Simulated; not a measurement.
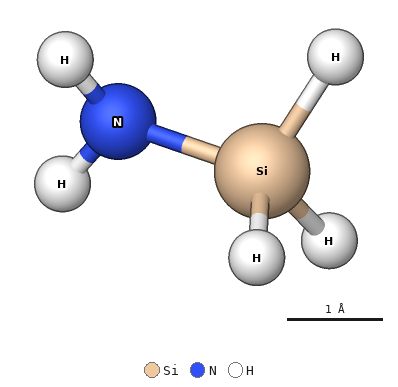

The structure as given in the input (ball-and-stick view, seen at a tilt).

# SiNH$_{5}$: geometry relaxation

The run: geometry relaxation of SiNH$_{5}$. Method and program: RKS PBE0-D4/def2-TZVP.

Figures and captions count atoms from 1; the log counts them from 0 in places.

## Input
```yaml
crystal:
  periodic: [false, false, false]
  atoms:
    - {symbol: Si, position_ang: [0.244974, 0.515202, 1.131538]}
    - {symbol: N, position_ang: [-0.857614, -0.577934, 0.393097]}
    - {symbol: H, position_ang: [0.985313, 1.215934, 0.050268]}
    - {symbol: H, position_ang: [-0.540085, 1.488223, 1.934408]}
    - {symbol: H, position_ang: [1.261240, -0.093440, 2.041962]}
    - {symbol: H, position_ang: [-1.564626, -1.026689, 0.952608]}
    - {symbol: H, position_ang: [-0.530134, -1.194383, -0.333323]}
basis:
  gaussian: {orbitals: def2-TZVP}
hamiltonian: {xc: pbe0, dispersion: d4}
relax: {f_tol: 0.005, max_steps: 200}
```

Hardware: 4 threads of AMD EPYC, 15 GiB of memory available, shared host.

Launched with:
```bash
dft run in.yaml --threads 4 --pin off --events-out ev --progress --plain --max-ram 9574MiB
```

## Log
```
Functional definition: PBE0
  name "PBE0"
  cite "Adamo & Barone, J. Chem. Phys. 110, 6158 (1999) doi:10.1063/1.478522"
  cite "Perdew, Burke & Ernzerhof, Phys. Rev. Lett. 77, 3865 (1996) doi:10.1103/PhysRevLett.77.3865"
  parent pbe
  parameter a = 0.25
  parameter kappa = 0.804
  parameter beta = 0.06672455060314922
  exchange = (1 - a)*pbe_x(kappa = kappa, mu = beta*pi^2/3) + a*exact_x
  correlation = pbe_c(beta = beta)
643 factors; their error is unknown
mean field evaluation 1: about -9439.5169 eV, gradient 5.6e1 eV
mean field evaluation 2: about -9432.0833 eV, gradient 7.7e1 eV
mean field evaluation 4: about -9445.2164 eV, gradient 1.1e0 eV
mean field evaluation 8: about -9445.2551 eV, gradient 2.3e-2 eV
mean field -9445.25509083 eV, -347.1067223641 hartree, gradient 4.9e-5 eV, S^2 0.000000; 0 other end points of the search recorded, 0 dependent functions left out
the calculation of the forces begins
reference -9445.25511779 eV, -347.1067233550 hartree; 13, 13 occupied and 85, 85 virtual orbitals, 643 factors
relax step   1: F+E_penalty+E_count = -9445.32446811 eV  Δ(F+E_penalty+E_count) = +0.000e0 eV  max|allowed force component| = 3.563e-2 eV/Å  Δτ_max = 0.0000 Å  (23 SCF iters, accepted)
these checks for a lower state are left out or cut short: starts, cluster_reference, orbital_swaps, neighbouring_geometries, increment
643 factors; their error is unknown
mean field evaluation 16: about -9445.2551 eV, gradient 7.3e-2 eV
mean field -9445.25514669 eV, -347.1067244169 hartree, gradient 1.1e-5 eV, S^2 0.000000; 0 other end points of the search recorded, 0 dependent functions left out
the calculation of the forces begins
reference -9445.25517366 eV, -347.1067254081 hartree; 13, 13 occupied and 85, 85 virtual orbitals, 643 factors
relax step   2: F+E_penalty+E_count = -9445.32452261 eV  Δ(F+E_penalty+E_count) = -5.450e-5 eV  max|allowed force component| = 1.041e-2 eV/Å  Δτ_max = 0.0016 Å  (20 SCF iters, accepted)
these checks for a lower state are left out or cut short: starts, cluster_reference, orbital_swaps, neighbouring_geometries, increment
643 factors; their error is unknown
mean field -9445.25516993 eV, -347.1067252712 hartree, gradient 8.9e-6 eV, S^2 0.000000; 0 other end points of the search recorded, 0 dependent functions left out
the calculation of the forces begins
reference -9445.25519691 eV, -347.1067262626 hartree; 13, 13 occupied and 85, 85 virtual orbitals, 643 factors
relax step   3: F+E_penalty+E_count = -9445.32454088 eV  Δ(F+E_penalty+E_count) = -1.827e-5 eV  max|allowed force component| = 5.008e-3 eV/Å  Δτ_max = 0.0015 Å  (19 SCF iters, accepted)
these checks for a lower state are left out or cut short: starts, cluster_reference, orbital_swaps, neighbouring_geometries, increment
643 factors; their error is unknown
mean field evaluation 32: about -9445.2552 eV, gradient 1.6e-5 eV
mean field -9445.25517657 eV, -347.1067255150 hartree, gradient 1.6e-5 eV, S^2 0.000000; 0 other end points of the search recorded, 0 dependent functions left out
the calculation of the forces begins
reference -9445.25520355 eV, -347.1067265064 hartree; 13, 13 occupied and 85, 85 virtual orbitals, 643 factors
relax step   4: F+E_penalty+E_count = -9445.32454781 eV  Δ(F+E_penalty+E_count) = -6.930e-6 eV  max|allowed force component| = 2.293e-3 eV/Å  Δτ_max = 0.0032 Å  (21 SCF iters, accepted)
```

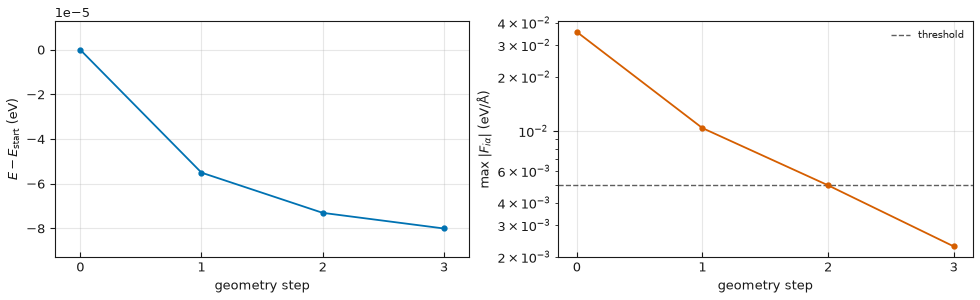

Progress of the relaxation, step by step (the first geometry is step 0 here and step 1 in the log). The largest move after the best rigid fit is that of H7, 0.005 Å. Largest moves by element: H 0.005 Å, Si 0.002 Å, N 0.002 Å. The energy falls by next to nothing (0.0 eV) in 3 geometry steps. The largest force component goes from 0.036 to 0.0023 eV/Å. (Atoms are counted from 1 in the order of the input.)

```
643 factors; their error is unknown
mean field -9445.25517657 eV, -347.1067255150 hartree, gradient 2.0e-5 eV, S^2 0.000000; 1 other end points of the search recorded, 0 dependent functions left out
the calculation of the forces begins
reference -9445.25520355 eV, -347.1067265064 hartree; 13, 13 occupied and 85, 85 virtual orbitals, 643 factors
Total energy: -9445.32457479 eV, -347.1092758526 hartree
Atom 0 at     0.246218     0.516618     1.131125 Å, force     0.001207     0.000643     0.000439 eV/Å
Atom 1 at    -0.856193    -0.577529     0.392149 Å, force    -0.001354    -0.002293    -0.001284 eV/Å
Atom 2 at     0.985788     1.218083     0.050185 Å, force     0.000072     0.000334    -0.000058 eV/Å
Atom 3 at    -0.541767     1.485590     1.935900 Å, force    -0.000328     0.000014     0.000093 eV/Å
Atom 4 at     1.262108    -0.093613     2.041016 Å, force     0.000294    -0.000085     0.000086 eV/Å
Atom 5 at    -1.565852    -1.023207     0.951116 Å, force     0.000057     0.000716    -0.000015 eV/Å
Atom 6 at    -0.531234    -1.199029    -0.330933 Å, force     0.000051     0.000670     0.000738 eV/Å
Dipole moment:    -0.077892    -0.273734    -0.025204 e Å
```

## Trajectory as extended XYZ (Å, eV, eV/Å), 4 frames, from step=1 to step=4
```
7
Properties=species:S:1:pos:R:3:forces:R:3 step=1 energy=-9445.32447
Si    0.2450    0.5152    1.1315    0.0195   0.0356   0.0072
N    -0.8576   -0.5779    0.3931    0.0103   0.0017  -0.0134
H     0.9853    1.2159    0.0503   -0.0021  -0.0060  -0.0008
H    -0.5401    1.4882    1.9344   -0.0037  -0.0051   0.0031
H     1.2612   -0.0934    2.0420   -0.0020  -0.0052   0.0015
H    -1.5646   -1.0267    0.9526   -0.0035  -0.0127  -0.0059
H    -0.5301   -1.1944   -0.3333   -0.0185  -0.0084   0.0084
7
Properties=species:S:1:pos:R:3:forces:R:3 step=2 energy=-9445.32452
Si    0.2455    0.5165    1.1313    0.0078   0.0099   0.0076
N    -0.8571   -0.5776    0.3930    0.0051   0.0042  -0.0077
H     0.9857    1.2157    0.0492   -0.0015  -0.0003   0.0017
H    -0.5409    1.4873    1.9355   -0.0006  -0.0003  -0.0014
H     1.2606   -0.0937    2.0420    0.0010  -0.0001  -0.0002
H    -1.5643   -1.0263    0.9524   -0.0014  -0.0064  -0.0029
H    -0.5305   -1.1950   -0.3328   -0.0104  -0.0069   0.0028
7
Properties=species:S:1:pos:R:3:forces:R:3 step=3 energy=-9445.32454
Si    0.2459    0.5168    1.1315   -0.0022  -0.0030   0.0006
N    -0.8568   -0.5775    0.3927    0.0043   0.0050  -0.0001
H     0.9858    1.2163    0.0495    0.0004   0.0012   0.0006
H    -0.5412    1.4871    1.9355    0.0003  -0.0003  -0.0005
H     1.2612   -0.0937    2.0420   -0.0001   0.0010  -0.0005
H    -1.5646   -1.0259    0.9518   -0.0003  -0.0007   0.0005
H    -0.5314   -1.1962   -0.3324   -0.0023  -0.0033  -0.0006
7
Properties=species:S:1:pos:R:3:forces:R:3 step=4 energy=-9445.32455
Si    0.2462    0.5166    1.1311    0.0012   0.0006   0.0004
N    -0.8562   -0.5775    0.3921   -0.0014  -0.0023  -0.0013
H     0.9858    1.2181    0.0502    0.0001   0.0003  -0.0001
H    -0.5418    1.4856    1.9359   -0.0003   0.0000   0.0001
H     1.2621   -0.0936    2.0410    0.0003  -0.0001   0.0001
H    -1.5659   -1.0232    0.9511    0.0001   0.0007   0.0000
H    -0.5312   -1.1990   -0.3309    0.0001   0.0007   0.0007
```

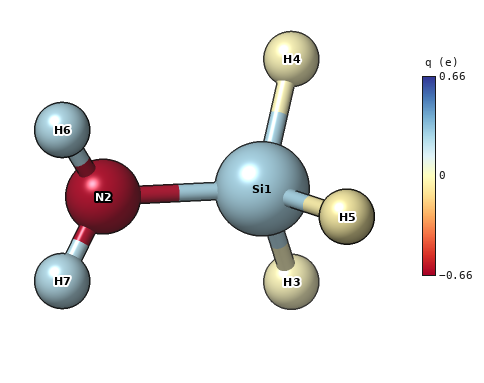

Mulliken charges, as the colour of each atom (ball-and-stick view, seen at a tilt; atoms are numbered from 1 in the order of the input; Mulliken charges depend strongly on the basis). By element: Si +0.28, N −0.63 and H −0.05 to +0.24 e.

## Key numbers

- outcome: converged
- total energy: −9445.3246 eV
- mean-field energy: −9445.2552 eV
- dispersion energy: −0.0694 eV
- SCF solution under orbital rotations: stable
- largest force (length of the vector) at the end: 0.003 eV/Å
- dipole moment: 1.37 D
- wall time: 1.4 s (CPU time 4.3 s)
- peak memory: 0.47 GiB
